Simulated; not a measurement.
## HfS2: optical spectrum from first principles

What colour and refractive index does HfS2 have at this level of theory?

Method: DFT, PBE, plane-wave PAW, default files, scalar-relativistic, independent-particle optical response without local fields.

Experimental background.

For HfS2, 1T octahedral layered (bulk crystal), “Stress-Tuned Optical Transitions in Layered 1T-MX2 (M= Hf, Zr, Sn; X= S, Se) Crystals” (2022, arxiv:2210.12074) quotes earlier work: band gap (fundamental indirect gap, quoted from earlier experiment) 1.96 eV [Literature value; other experiments cited in the same table give 1.80 and 1.87 eV.].

### Step 1. Set-up

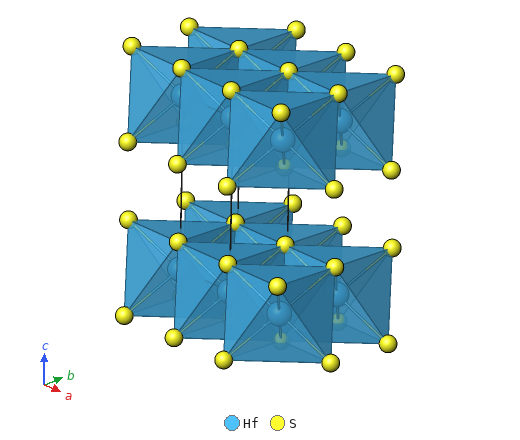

The starting structure, seen slightly off an axis (hafnium blue, sulfur yellow). 2×1×1 cells are drawn. Some periodic images of atoms are drawn too.

### Step 2. Ground state and bands

The self-consistent density comes first; it also tells whether there is a gap, which decides the occupations and the need for a Drude term.

This step: DFT, PBE, plane-wave PAW, default files, scalar-relativistic, ground state.

Contents of input.yaml:

```yaml
crystal:
  lattice:
    - [3.63966418, 0.0, 0.0]
    - [-1.81983209, 3.1520416411, 0.0]
    - [0.0, 0.0, 6.05556247]
  atoms:
    - { symbol: Hf, position: [0.0, 0.0, 0.0] }
    - { symbol: S, position: [0.3333333333, 0.6666666667, 0.23604795] }
    - { symbol: S, position: [0.6666666667, 0.3333333333, 0.76395205] }
kpoints:
  mp_grid: { grid: [7, 7, 4] }
  band_path:
    path:
      - [[0.0, 0.0, 0.0], [0.5, 0.0, 0.0], [0.33333333, 0.33333333, 0.0], [0.0, 0.0, 0.0], [0.0, 0.0, 0.5], [0.5, 0.0, 0.5], [0.33333333, 0.33333333, 0.5], [0.0, 0.0, 0.5]]
      - [[0.5, 0.0, 0.5], [0.5, 0.0, 0.0]]
      - [[0.33333333, 0.33333333, 0.0], [0.33333333, 0.33333333, 0.5]]
    npoints: 6
scf:
  occupations: { method: fermi_dirac, width: 0.05 }
  n_extra_bands: 7
hamiltonian:
  xc: pbe
  pseudopotentials: { kind: paw }
output:
  forces: true
  stress: true
  populations: true
  write_bands: true
  write_density: true
  write_potential: true
  elf: true
  volumetric_format: npy
```

The run is started by

```sh
$ dft run input.yaml --threads 4 --pin off --max-ram 8192MiB --backend cpu --events-out ev --progress --plain --runs-dir out
```

Numbers of over 12 decimals in the logs are rounded to 6 here.

What it wrote:

```text
scf.n_extra_bands = 7 over 19 filled bands (N_el = 38.0): the run solves 26 bands
Engine: dft, x86_64-unknown-linux-gnu
Pseudopotentials: kind: paw
Pseudopotential: Hf, paw, valence charge 26, recommended cutoff 420 eV (normal), Hf.paw
Pseudopotential: S, paw, valence charge 6, recommended cutoff 420 eV (normal), S.paw
Functional definition: PBE
  parameter kappa = 0.804
  parameter beta = 0.066725
  exchange = pbe_x(kappa = kappa, mu = beta*pi^2/3)
  correlation = pbe_c(beta = beta)
Crystal: 3 atoms, lattice volume = 69.472 Å³
Basis set: ecut = 420 eV, 1317 PW (Γ), exchange–correlation on 50×50×90 points (8 copies of the dense FFT grid, shifted against one another)
Bands: 26, of which v1, the nominal top of the filled ones, is band 19 counted from 1 (18 counted from 0)
Symmetry: 12 space group operations
Space group: P-3m1 (ITA 164), of the structure as read, at distance tolerance 4.1e-5 Å
k-points: 28 of 196
Non-local potential: Hf, projectors of the file, l = 0: 3, l = 1: 2, l = 2: 2, l = 3: 3
Non-local potential: S, projectors of the file, l = 0: 2, l = 1: 2, l = 2: 2
PAW form: soft (Blöchl's): semilocal exchange-correlation on the pseudo side does not see the compensation charge
PAW one-centre angular grid: Hf, 590 points (default); XC on 64 Gauss nodes
PAW one-centre angular grid: S, 110 points (default); XC on 64 Gauss nodes
Initial density: superposition of atomic densities (neutral atoms: chi_scale 0, normalization atom), corrected by the library's trained network
Initial wavefunctions: pseudopotential atomic-orbital guess
Functional: x = pbe(κ = 0.804, μ = 0.219515), c = pbe(β = 0.066725)
SCF iter   1: F=—  HF=-17530.184855 eV  |F-HF|=—  |Δ(HF+E_count)|=         —  Δρ=1.33e-3  dr2=5.74e-4  ethr=1.77e-3  ⟨swp⟩=5.9  Hψ=3181  notcnv=0  defer=4
preconditioner: auto → Resta (q_TF=auto, 2.467 Å⁻¹)  ε∞=4.4  [insulator: Δε(μ)=1.227 eV  Ē_g=13.225 eV  σ=0.050 eV  W_gap=1.00  n_scr=22 (ndim 8)  ℏωp=24.4 eV  f_vac=0.109  D(μ)=0.00/eV (n_scr^D=0)  ε∞_Penn≈4.4]
SCF iter   2: F=—  HF=-17530.184287 eV  |F-HF|=—  |Δ(HF+E_count)|=   5.68e-4  Δρ=8.19e-4  dr2=2.75e-4  ethr=1.51e-6  ⟨swp⟩=2.8  Hψ=1519  notcnv=0  defer=20
SCF iter   3: F=—  HF=-17530.184660 eV  |F-HF|=—  |Δ(HF+E_count)|=   3.72e-4  Δρ=2.76e-4  dr2=1.60e-4  ethr=7.23e-7  ⟨swp⟩=2.4  Hψ=1175  notcnv=0  defer=20
SCF iter   4: F=—  HF=-17530.184629 eV  |F-HF|=—  |Δ(HF+E_count)|=   3.13e-5  Δρ=1.28e-4  dr2=3.19e-5  ethr=4.21e-7  ⟨swp⟩=2.2  Hψ=1090  notcnv=0  defer=20
SCF iter   5: F=—  HF=-17530.184607 eV  |F-HF|=—  |Δ(HF+E_count)|=   2.17e-5  Δρ=8.00e-5  dr2=9.68e-6  ethr=8.40e-8  ⟨swp⟩=3.0  Hψ=1147  notcnv=0  defer=20
SCF iter   6: F=—  HF=-17530.184605 eV  |F-HF|=—  |Δ(HF+E_count)|=   2.03e-6  Δρ=3.28e-5  dr2=1.59e-6  ethr=2.55e-8  ⟨swp⟩=2.6  Hψ=1258  notcnv=0  defer=20
SCF iter   7: F=—  HF=-17530.184605 eV  |F-HF|=—  |Δ(HF+E_count)|=   5.64e-7  Δρ=1.00e-5  dr2=1.49e-7  ethr=4.17e-9  ⟨swp⟩=2.0  Hψ=843  notcnv=0  defer=20
SCF iter   8: F=-17530.184606 eV  HF=-17530.184606 eV  |F-HF|=1.24e-10  |Δ(HF+E_count)|=   5.94e-8  Δρ=2.61e-6  dr2=9.11e-9  ethr=2.63e-10  ⟨swp⟩=13.2  Hψ=4790  notcnv=0
SCF 1 converged in 8 iterations: F = -17530.184606 eV  dr2 = 9.11e-9
  greatest PAW one-centre occupation: 0.999 electrons in one spin orbital (limit 2), on the Hf atom at site 0 (counted from 0), in its partial waves of l = 0
NSCF: frozen V_eff on 57 k-points
SCF converged after 8 iterations
Free energy (F): -17530.184606 eV
Harris-Foulkes:  -17530.184606 eV  (|F-HF|=1.24e-10)
Internal energy: -17530.184605 eV  (E = F + TS)
E sigma→0 (E₀):  -17530.184605 eV
Entropy (-TS):   -0.000001 eV (-0.000 meV/atom)
Fermi energy:    9.024072 eV
--- Per-component energies (eV) ---
  E_band       = -229.935690
  E_kinetic    = 634.552406
  E_local      = -8468.060094  (includes V_loc(G=0)·N_el)
  E_nonlocal   = -1186.852094
  E_hartree    = 3908.071890
  E_xc         = -494.161561
  E_vxc        = -440.859513  (∫ρ·V_xc dr)
  E_paw        = -8127.430720  (= ΣΔE_a)
  E_vpaw       = 1415.145726  (= ΣTr[D̂ρ^β])
  E_aug_tail   = 0.000002  (compensation charges beyond the density's cutoff)
  E_ewald      = -3796.304433
  E_smearing   = -0.000001  (= −TS)
  E_closure    = 0.000000  (closes the sum)
  Σ components = -17530.184606   (vs F -17530.184606, Δ=0.00e0)
--- Forces (eV/Å), atoms counted from 1 ---
  atom   1  Hf     0.00000000     0.00000000     0.00000000
  atom   2  S      0.00000000    -0.00000000     0.21379591
  atom   3  S      0.00000000     0.00000000    -0.21379591
  max |Σ_I F_I| component: 3.70e-17 eV/Å
--- Stress (GPa, compression-positive) ---
        1.616680       0.000000       0.000000
        0.000000       1.616680       0.000000
        0.000000       0.000000       2.404561
  P = ⅓ Tr σ = 1.8793 GPa (18.793 kbar)
--- Band table (eV; the first three rows and the last of 28) ---
  k-point 0: bands = [... 15 lower, 5.6562, 8.3627, 8.3861, 8.3861, 10.4394, 10.4394, 11.1233, 13.9363, ... 3 higher]
  k-point 1: bands = [... 15 lower, 5.6689, 7.6230, 8.3415, 8.3415, 10.4246, 10.4246, 11.2939, 14.1468, ... 3 higher]
  k-point 2: bands = [... 15 lower, 5.6820, 6.8325, 8.2974, 8.2974, 10.4096, 10.4096, 11.3771, 14.3096, ... 3 higher]
  k-point 27: bands = [... 15 lower, 5.3522, 6.2231, 6.6437, 6.9042, 11.0865, 11.5480, 12.3163, 14.0740, ... 3 higher]
--- Löwdin populations: 3 sites ---
  site symbol       q [e]
     0     Hf     25.2291
     1      S      6.3144
     2      S      6.3144
  spilling = 0.003741 (of n_electrons = 38.000000)
```

It took 0.57 s on 4 threads of AMD EPYC 9R45, shared host; peak memory 0.45 GiB; 1.8 s of CPU time.

The column dr2 measures how far the density is from self-consistency, as an energy; F and HF (Harris–Foulkes) agree once it is small.

This step gave:

* free energy: -17530.1846 eV
* Fermi energy: 9.024 eV
* gap by band count: 1.231 eV
* electrons: 38
* symmetry operations: 12
* pressure: 1.879 GPa
* volume: 69.47 Å³
* gap on the path: 1.182 eV
* least direct gap on the path: 1.979 eV

There is a gap, 1.18 eV on the path, so no carriers' term is needed. The cell is left with a pressure of 1.9 GPa and forces up to 0.21 eV/Å, as it stands unrelaxed at this level.

The electronic bands at the labelled points (eV, zero at the Fermi level; v1 is the highest filled band, c1 the lowest empty one):

| point | v4 | v3 | v2 | v1 | c1 | c2 | c3 | c4 |
| --- | --- | --- | --- | --- | --- | --- | --- | --- |
| Γ | -3.37 | -0.66 | -0.64 | -0.64 | 1.42 | 1.42 | 2.10 | 4.91 |
| M | -3.05 | -3.00 | -2.35 | -1.84 | 0.72 | 3.46 | 3.46 | 5.76 |
| K | -4.06 | -2.63 | -2.63 | -2.23 | 2.02 | 3.14 | 3.14 | 5.12 |
| Γ | -3.37 | -0.66 | -0.64 | -0.64 | 1.42 | 1.42 | 2.10 | 4.91 |
| A | -3.34 | -2.19 | -0.73 | -0.73 | 1.39 | 1.39 | 2.35 | 5.29 |
| L | -3.16 | -2.88 | -1.67 | -1.51 | 0.58 | 3.45 | 3.50 | 5.25 |
| H | -4.21 | -2.63 | -2.37 | -2.37 | 2.18 | 2.85 | 2.85 | 5.62 |
| A | -3.34 | -2.19 | -0.73 | -0.73 | 1.39 | 1.39 | 2.35 | 5.29 |
| jump to L | -3.16 | -2.88 | -1.67 | -1.51 | 0.58 | 3.45 | 3.50 | 5.25 |
| M | -3.05 | -3.00 | -2.35 | -1.84 | 0.72 | 3.46 | 3.46 | 5.76 |
| jump to K | -4.06 | -2.63 | -2.63 | -2.23 | 2.02 | 3.14 | 3.14 | 5.12 |
| H | -4.21 | -2.63 | -2.37 | -2.37 | 2.18 | 2.85 | 2.85 | 5.62 |

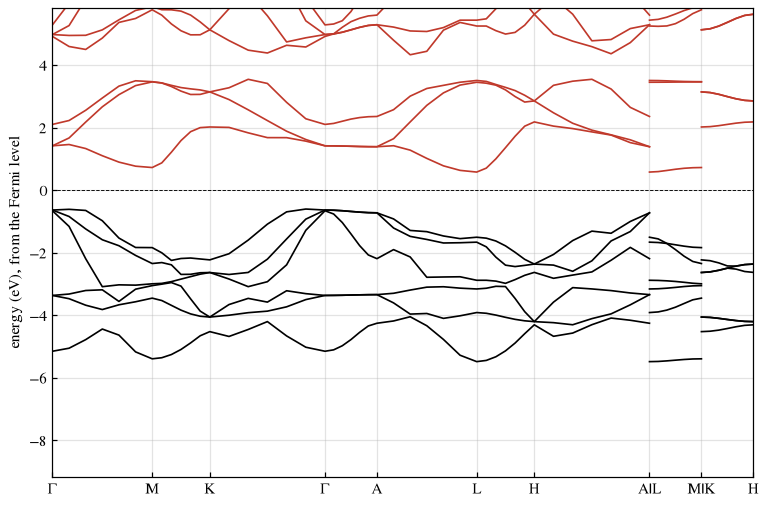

Electronic bands along the path; lines of filled and empty bands in two colours.

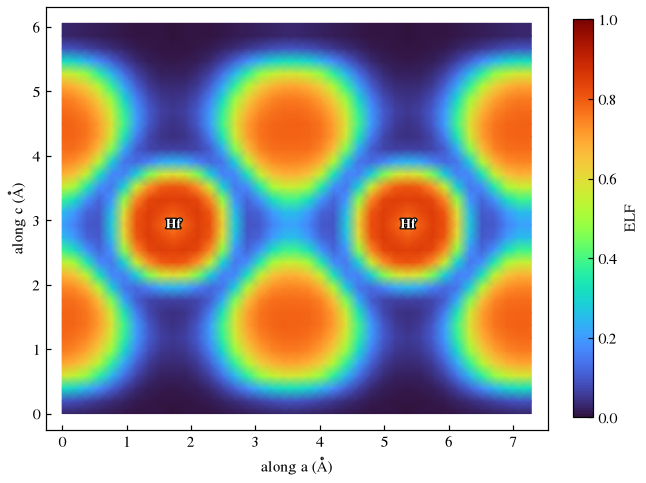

ELF in the ac plane at fractional y = 0.000, with atoms of Hf within 0.2 Å of it. It is the smooth field of the valence electrons, not physical close to the nuclei. The map starts off the cell's origin, so that atoms lie inside it.

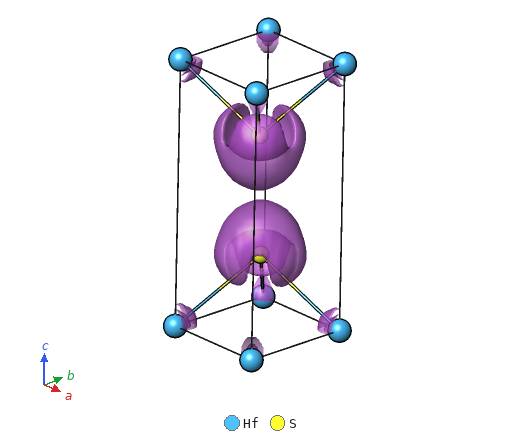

Surface of ELF = 0.84. Bonds to atoms that aren't drawn are left out.

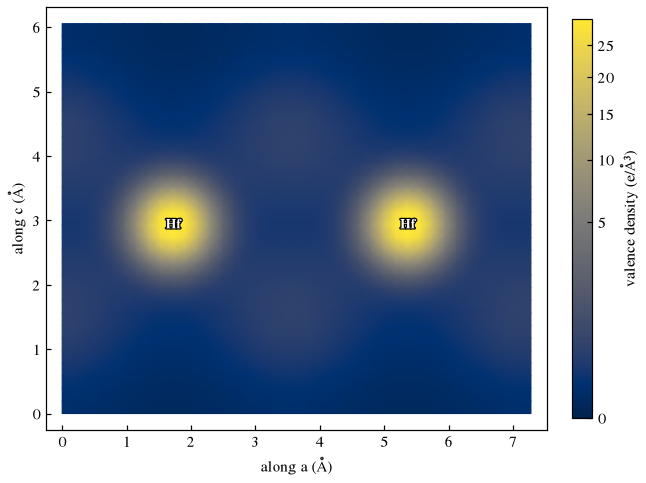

Valence density in the ac plane at fractional y = 0.000, with atoms of Hf within 0.2 Å of it. It is the smooth field of the valence electrons, not physical close to the nuclei. The map starts off the cell's origin, so that atoms lie inside it. The colour scale is stretched toward low values.

(Part 1 of 2 ends here.)

[Logs are printed without paths, hosts, clocks, repeated set-up lines and the standing remarks that a program may print on its own settings, such as how far it seeks lower states.]

[Hosts, paths, dates, database ids (printed as entryN), source tags and the programs' standing remarks are cut or masked in the printed files.]
